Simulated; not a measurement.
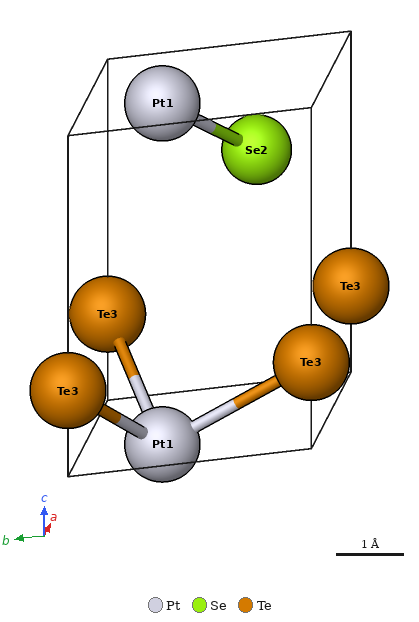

Figure 1. The input geometry (ball-and-stick view of the cell of the calculation, seen at an oblique angle; atoms are numbered from 1 in the order of the input). Near neighbours in the crystal (not all of them lie inside the picture): Pt has 3 Se at 2.59 Å and 3 Te at 2.65 Å; Se has 3 Pt at 2.59 Å; Te has 3 Pt at 2.65 Å.

**Run report: PtTeSe, single-point calculation**

- system: PtTeSe (P3m1, 3 atoms in the cell)
- method: DFT PBEsol, scalar-relativistic, plane waves, PAW, no spin polarisation

The structure derives from a Materials Project entry. It belongs to a series of runs on one base structure; here: bands on a fine mesh, Fermi surface. Figures and captions count atoms from 1; the log counts them from 0 in places.

**The input**
```yaml
crystal:
  lattice:
    - [3.9076679005, 0.0, 0.0]
    - [-1.9538339502, 3.3841396714, 0.0]
    - [0.0, 0.0, 5.3424151544]
  atoms:
    - { symbol: Pt, position: [0.3333333333, 0.6666666667, 0.99248566] }
    - { symbol: Se, position: [0.6666666667, 0.3333333333, 0.75489867] }
    - { symbol: Te, position: [0.0, 0.0, 0.25261467] }
basis:
  ecutwfc: 420
  ecutrho_ratio: 4
kpoints:
  mp_grid: { grid: [10, 10, 6] }
hamiltonian:
  xc: pbesol
scf:
  occupations: { method: gaussian, width: 0.05 }
output:
  forces: true
  stress: true
  eigenvalues: true
  eigenstates:
    nscf_kmesh: { grid: [18, 18, 12] }
    de_dk: true
    e_range: [-2.5, 2.5]
  write_density: true
  write_potential: true
  elf: true
  volumetric_format: npy
```

Command:
```bash
dft run input.yaml --threads 4 --pin off --max-ram 9216MiB --backend cpu --events-out ev --progress --plain --runs-dir out
```

**The program's output**
```
Engine: dft, x86_64-unknown-linux-gnu
Pseudopotentials: kind: paw
Pseudopotential: Pt, paw, valence charge 18, recommended cutoff 420 eV (normal), Pt.paw
Pseudopotential: Se, paw, valence charge 16, recommended cutoff 420 eV (normal), Se.paw
Pseudopotential: Te, paw, valence charge 16, recommended cutoff 420 eV (normal), Te.paw
Functional definition: PBEsol
  exchange = pbesol_x
  correlation = pbesol_c
Crystal: 3 atoms, lattice volume = 70.649 Å³
Basis set: ecut = 420 eV, 1397 PW (Γ), exchange–correlation on 54×54×72 points (8 copies of the dense FFT grid, shifted against one another)
Bands: 30, of which v1, the nominal top of the filled ones, is band 25 counted from 1 (24 counted from 0)
Symmetry: 6 space group operations
Space group: P3m1 (ITA 156), of the structure as read, at distance tolerance 4.1e-5 Å
k-points: 72 of 600 (time reversal used)
Non-local potential: Pt, projectors of the file, l = 0: 3, l = 1: 2, l = 2: 2, l = 3: 1
Non-local potential: Se, projectors of the file, l = 0: 2, l = 1: 2, l = 2: 3, l = 3: 1
Non-local potential: Te, projectors of the file, l = 0: 2, l = 1: 2, l = 2: 2, l = 3: 2
PAW form: soft (Blöchl's): semilocal exchange-correlation on the pseudo side does not see the compensation charge
PAW frozen core: Pt, regenerated for the run's functional, and the local potential with it (the file was generated under x = pbe(κ = 0.804, μ = 0.2195149727645171), c = pbe(β = 0.06672455060314922))
PAW frozen core: Se, regenerated for the run's functional, and the local potential with it (the file was generated under x = pbe(κ = 0.804, μ = 0.2195149727645171), c = pbe(β = 0.06672455060314922))
PAW frozen core: Te, regenerated for the run's functional, and the local potential with it (the file was generated under x = pbe(κ = 0.804, μ = 0.2195149727645171), c = pbe(β = 0.06672455060314922))
PAW one-centre angular grid: Pt, 590 points (default); XC on 64 Gauss nodes
PAW one-centre angular grid: Se, 590 points (default); XC on 64 Gauss nodes
PAW one-centre angular grid: Te, 590 points (default); XC on 64 Gauss nodes
Initial density: superposition of atomic densities (neutral atoms: chi_scale 0, normalization atom), corrected by the library's trained network
Initial wavefunctions: pseudopotential atomic-orbital guess
Functional: x = pbesol(κ = 0.804, μ = 0.12345679012345678), c = pbesol(β = 0.046)
SCF iter   1: F=—  HF=-24710.689929 eV  |F-HF|=—  |Δ(HF+E_count)|=         —  Δρ=3.60e-3  dr2=9.22e-3  ethr=1.77e-3  ⟨swp⟩=6.3  Hψ=9249  notcnv=0
preconditioner: auto → LDOS  [metal: Δε(μ)=0.045 eV  Ē_g=9.261 eV  σ=0.050 eV  W_gap=0.42  n_scr=22 (ndim 8)  ℏωp=20.7 eV  f_vac=0.031  D(μ)=1.17/eV (n_scr^D=2)  β→1.0]
SCF iter   2: F=—  HF=-24710.690215 eV  |F-HF|=—  |Δ(HF+E_count)|=   2.86e-4  Δρ=2.48e-3  dr2=5.91e-3  ethr=1.84e-5  ⟨swp⟩=2.0  Hψ=4763  notcnv=0  defer=61
SCF iter   3: F=—  HF=-24710.687850 eV  |F-HF|=—  |Δ(HF+E_count)|=   2.37e-3  Δρ=3.81e-4  dr2=1.54e-4  ethr=1.18e-5  ⟨swp⟩=2.0  Hψ=3894  notcnv=0  defer=61
SCF iter   4: F=—  HF=-24710.687822 eV  |F-HF|=—  |Δ(HF+E_count)|=   2.81e-5  Δρ=9.36e-5  dr2=5.16e-6  ethr=3.07e-7  ⟨swp⟩=2.0  Hψ=3249  notcnv=0  defer=61
SCF iter   5: F=—  HF=-24710.687820 eV  |F-HF|=—  |Δ(HF+E_count)|=   1.94e-6  Δρ=2.37e-5  dr2=3.80e-7  ethr=1.03e-8  ⟨swp⟩=2.0  Hψ=3250  notcnv=0  defer=61
SCF iter   6: F=—  HF=-24710.687818 eV  |F-HF|=—  |Δ(HF+E_count)|=   1.97e-6  Δρ=8.18e-6  dr2=7.07e-8  ethr=7.60e-10  ⟨swp⟩=2.0  Hψ=3672  notcnv=0  defer=61
SCF iter   7: F=—  HF=-24710.687818 eV  |F-HF|=—  |Δ(HF+E_count)|=   1.40e-9  Δρ=1.99e-6  dr2=3.28e-9  ethr=1.41e-10  ⟨swp⟩=2.0  Hψ=3171  notcnv=0  defer=61
SCF iter   8: F=—  HF=-24710.687818 eV  |F-HF|=—  |Δ(HF+E_count)|=   1.51e-9  Δρ=5.50e-7  dr2=2.36e-10  ethr=6.57e-12  ⟨swp⟩=2.0  Hψ=2916  notcnv=0  defer=61
SCF iter   9: F=—  HF=-24710.687818 eV  |F-HF|=—  |Δ(HF+E_count)|=  8.73e-11  Δρ=1.59e-7  dr2=2.14e-11  ethr=1.00e-12  ⟨swp⟩=2.1  Hψ=3577  notcnv=0  defer=61
SCF iter  10: F=-24710.687818 eV  HF=-24710.687818 eV  |F-HF|=7.28e-12  |Δ(HF+E_count)|=  1.46e-11  Δρ=3.38e-8  dr2=7.95e-13  ethr=1.00e-12  ⟨swp⟩=9.4  Hψ=10393  notcnv=0
SCF 1 converged in 10 iterations: F = -24710.687818 eV  dr2 = 7.95e-13
  greatest PAW one-centre occupation: 1.000 electrons in one spin orbital (limit 2), on the Pt atom at site 0 (counted from 0), in its partial waves of l = 0
```

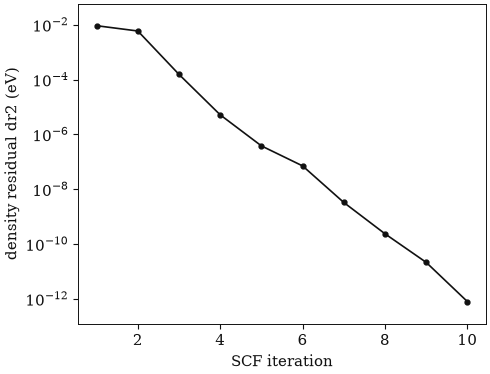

Figure 2. Convergence of the self-consistent field: density residual dr2 against the SCF iteration. The residual falls at every step.

```
NSCF: frozen V_eff on 394 k-points
SCF converged after 10 iterations
Free energy (F): -24710.687818 eV
Harris-Foulkes:  -24710.687818 eV  (|F-HF|=7.28e-12)
Internal energy: -24710.686415 eV  (E = F + TS)
E sigma→0 (E₀):  -24710.687117 eV
Entropy (-TS):   -0.001402 eV (-0.467 meV/atom)
Fermi energy:    12.423070 eV
--- Per-component energies (eV) ---
  E_band       = -876.199667
  E_kinetic    = 936.681604
  E_local      = -5924.087052  (includes V_loc(G=0)·N_el)
  E_nonlocal   = -697.044353
  E_hartree    = 2884.291437
  E_xc         = -486.990464
  E_vxc        = -504.642648  (∫ρ·V_xc dr)
  E_paw        = -15769.995925  (= ΣΔE_a)
  E_vpaw       = -455.689513  (= ΣTr[D̂ρ^β])
  E_aug_tail   = -0.000589  (compensation charges beyond the density's cutoff)
  E_ewald      = -5655.211321
  E_core_change = 1.670247  (= ΣΔE_core)
  E_smearing   = -0.001402  (= −TS)
  E_closure    = -0.000000  (closes the sum)
  Σ components = -24710.687818   (vs F -24710.687818, Δ=0.00e0)
--- Forces (eV/Å), atoms counted from 1 ---
  atom   1  Pt     0.00000000    -0.00000000    -0.09882492
  atom   2  Se    -0.00000000     0.00000000     0.12055649
  atom   3  Te    -0.00000000     0.00000000    -0.02173142
  max |Σ_I F_I| component: 1.45e-7 eV/Å
--- Stress (GPa, compression-positive) ---
       -2.074737       0.000000      -0.000000
        0.000000      -2.074737       0.000000
       -0.000000       0.000000      -3.123739
  P = ⅓ Tr σ = -2.4244 GPa (-24.244 kbar)
--- Band table (eV; the first three rows and the last of 72) ---
  k-point 0: bands = ["-86.7907", "-40.9962", "-40.9962", "-40.9263", "-35.9131", "-35.9131", "-35.9118", "-35.9106", "-35.9106", "-25.0791", "-25.0791", "-25.0586", "-25.0586", "-25.0510", "-2.1941", "0.7201", "5.7981", "6.6266", "6.6266", "8.7142", "8.7142", "9.8773", "11.7012", "11.7012", "13.1512", "13.8841", "13.8841", "15.4148", "16.7628", "18.9965"]
  k-point 1: bands = ["-86.7907", "-40.9962", "-40.9962", "-40.9263", "-35.9131", "-35.9131", "-35.9118", "-35.9106", "-35.9106", "-25.0791", "-25.0791", "-25.0586", "-25.0586", "-25.0510", "-2.1100", "0.4846", "6.1655", "6.6393", "6.6393", "8.7083", "8.7083", "9.8754", "11.5849", "11.5849", "12.4899", "14.0777", "14.0777", "15.7628", "17.2004", "18.8789"]
  k-point 2: bands = ["-86.7907", "-40.9962", "-40.9962", "-40.9263", "-35.9131", "-35.9131", "-35.9118", "-35.9106", "-35.9106", "-25.0791", "-25.0791", "-25.0586", "-25.0586", "-25.0510", "-1.9017", "0.0146", "6.6649", "6.6649", "6.9813", "8.6974", "8.6974", "9.8429", "11.3830", "11.3830", "11.3849", "14.4618", "14.4618", "16.3891", "17.9774", "18.5974"]
  k-point 71: bands = ["-86.7906", "-41.0002", "-40.9993", "-40.9259", "-35.9134", "-35.9130", "-35.9117", "-35.9106", "-35.9104", "-25.0770", "-25.0757", "-25.0596", "-25.0586", "-25.0479", "-0.8691", "0.7205", "6.1623", "6.4904", "6.9217", "8.0794", "8.2665", "8.7993", "9.1028", "9.8863", "10.1196", "13.9906", "14.5928", "17.7402", "18.7813", "19.3696"]
--- Fermi surface from the table of eigenstates, both spin states counted (twice the sheets' area in a run without spin) ---
  How far the three rows differ hints at the mesh's error and does not bound it.
  reading                E - E_F (eV)   area (Å⁻²)  resistivity times mean free path along x, y, z (Ω·m²), under one mean free path over the surface
  by tetrahedra                0.0121       10.790  2.9536e-15  2.9536e-15  2.6198e-15
  by the states' slopes  not read: the table lacks a row of a band that the level cuts (widen output.eigenstates.e_range, raise output.eigenstates.top_band)
  on every second point        0.0490        7.511  4.2766e-15  4.2766e-15  3.7125e-15
```

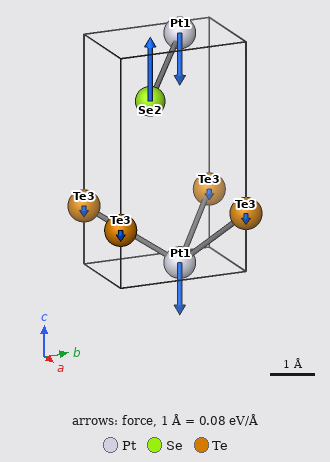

Figure 3. Forces on the atoms as blue arrows (ball-and-stick view of the cell of the calculation, seen slightly off an axis; atoms are numbered from 1 in the order of the input). The largest act on Se2 (0.12 eV/Å); Pt1 (0.10 eV/Å). The geometry is not a stationary point of this energy.

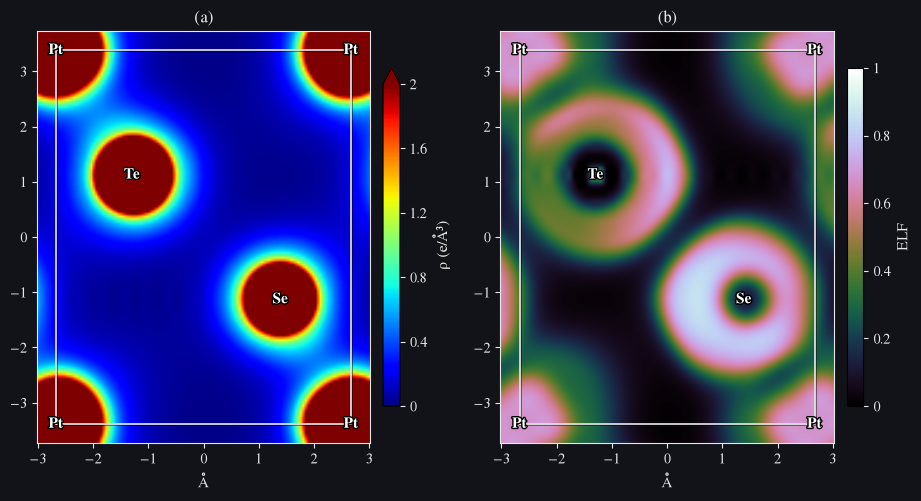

Figure 4. (a) valence charge density (pseudo); (b) ELF on the (110) plane of the conventional cell. Atoms in the plane: Pt, Se and Te. Pt–Se (2.59 Å): ρ at the midpoint is about 0.5 e/Å³; the ELF is about 0.45 at the midpoint. Te–Pt (2.65 Å): ρ is about 0.53 e/Å³ halfway; the ELF is about 0.55 at the midpoint. Away from the nuclei the density in this plane falls to 0.02 e/Å³ at its lowest. The strong features right at Pt lie inside the PAW spheres (semicore, d or f shells) and say nothing about bonding. In a PAW calculation such maps are meaningful between the atoms, not at the nuclei.

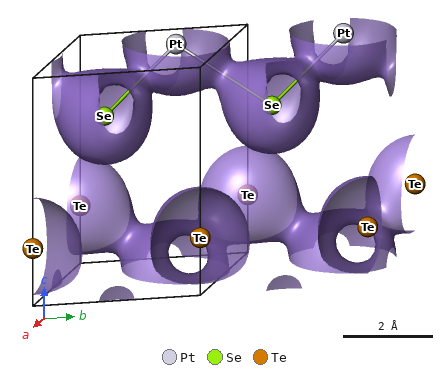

Figure 5. Isosurface of the valence electron density at 0.4 e/Å³ (purple), seen slightly off an axis. Sticks mark near contacts. The outline is the cell set on symmetry axes. At this value the density is joined into sheets; it holds about 85 % of the electrons treated as valence (semicore included). On the grid the lowest density along these lines, outside the cores, is 0.5 e/Å³ (Pt–Se, 2.59 Å) and 0.53 e/Å³ (Te–Pt, 2.65 Å).

**Summary**

| quantity | value |
| --- | --- |
| outcome | converged |
| space group (tolerance 0.01 Å) | P3m1 (156) |
| electrons treated | 50 |
| free energy | −24710.6878 eV |
| Fermi energy | 12.423 eV |
| gap on the k-point mesh | none (metallic) |
| pressure | −2.42 GPa |
| largest force (length of the vector) | 0.121 eV/Å |
| hardware | 4 threads of AMD EPYC (Zen 5), 64 GiB of memory available, shared host |
| wall time | 7.3 s (CPU time 28 s) |
| peak memory | 0.8 GiB |

Spin–orbit coupling is left out, which matters for Pt.
